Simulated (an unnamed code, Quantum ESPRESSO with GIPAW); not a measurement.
# 17O assignment in Li2CO3 (Zabuyelite)

The values are calculated: DFT, PBEsol, plane-wave PAW (pslibrary 1.0.0 recipes), scalar-relativistic, GIPAW shieldings (Quantum ESPRESSO with GIPAW, a patched development version); field gradients by the unnamed code. Shieldings are without the macroscopic shape term, which is common to all sites.

```cif
data_structure
_symmetry_space_group_name_H-M 'P 1'
_symmetry_Int_Tables_number 1
_cell_length_a 4.8632
_cell_length_b 4.8632
_cell_length_c 6.1975
_cell_angle_alpha 111.156
_cell_angle_beta 111.156
_cell_angle_gamma 61.492
_cell_volume 116.90
loop_
_atom_site_label
_atom_site_type_symbol
_atom_site_fract_x
_atom_site_fract_y
_atom_site_fract_z
_atom_site_occupancy
O1 O 0.08186 0.21226 0.31272 1
O2 O 0.78774 0.91814 0.18728 1
O3 O 0.91814 0.78774 0.68728 1
O4 O 0.21226 0.08186 0.81272 1
O5 O 0.32249 0.67751 0.25000 1
O6 O 0.67751 0.32249 0.75000 1
C7 C 0.06574 0.93426 0.25000 1
C8 C 0.93426 0.06574 0.75000 1
Li9 Li 0.64583 0.74934 0.83587 1
Li10 Li 0.25066 0.35417 0.66413 1
Li11 Li 0.35417 0.25066 0.16413 1
Li12 Li 0.74934 0.64583 0.33587 1
```

The cell is an entry of the Crystallography Open Database. The coordinates shown are those after relaxation (atoms relaxed).

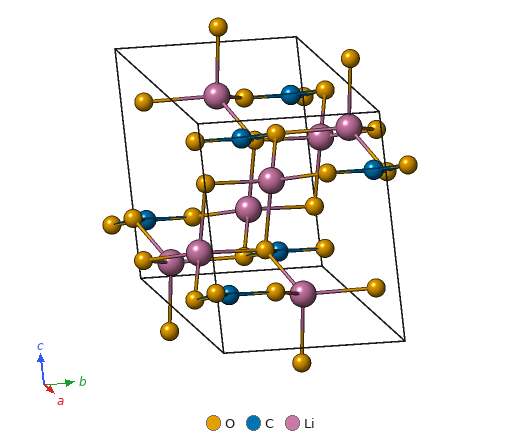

The structure (oxygen orange, carbon blue, lithium pink). Some periodic images of atoms are drawn too.

The O sites:

| site | atom no. | atoms in cell | site symmetry | surroundings | bonds (Å) |
| --- | --- | --- | --- | --- | --- |
| O(1) | 1 | 4 | 1 | bound to CLi3 | 1.30 to 2.01 |
| O(2) | 5 | 2 | 2 | bound to CLi2 | 1.28 to 1.89 |

The lines to be assigned:

| line | σ_iso (ppm) | relative area | span (ppm) | skew | \|C_Q\| (MHz) | η_Q |
| --- | --- | --- | --- | --- | --- | --- |
| A | 91.2 | 2 | 202.0 | -0.36 | 7.48 | 0.91 |
| B | 69.6 | 1 | 247.5 | -0.03 | 7.22 | 0.95 |

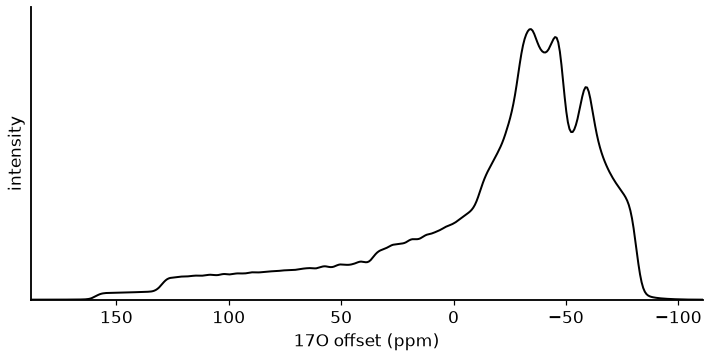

Simulated spectrum: 17O static powder, 23.5 T (135.7 MHz), central transition to second order, lines broadened by 4.8 ppm; the axis counts ppm from the isotropic position of the most shielded site, as −Δσ; rigid lattice, with dipolar and J couplings and satellite transitions left out. Most prominent maxima (ppm: height): -34.5: 1.00, -58.7: 0.79.

Assign each line to a crystallographic site.

The calculated assignment is A is O(1) (bound to CLi3); B is O(2) (bound to CLi2). The areas settle A and B, whose multiplicities are unique.

Measured cost of this study's runs, whether or not they are used above (PBEsol, Li2CO3, 12 atoms, k-mesh 4×4×3), on shared hosts:

| program | run | cutoff | hardware | wall time |
| --- | --- | --- | --- | --- |
| unnamed code | SCF and fields at the nuclei | 420 eV | 8 threads of Arm Neoverse V1 | 1.2 s |

Each time is that of one step. Some steps read the files of earlier runs, which need not all be listed here.

[Banner, clock, file and message-heading lines were taken out of the pw.x and gipaw.x logs.]

[Logs are printed without paths, hosts, clocks, repeated set-up lines and the standing remarks that a program may print on its own settings, such as how far it seeks lower states.]

[Hosts, paths, dates, database ids (printed as entryN), source tags and the programs' standing remarks are cut or masked in the printed files.]

[This study's Quantum ESPRESSO runs used a patched development version (8.0dev).]
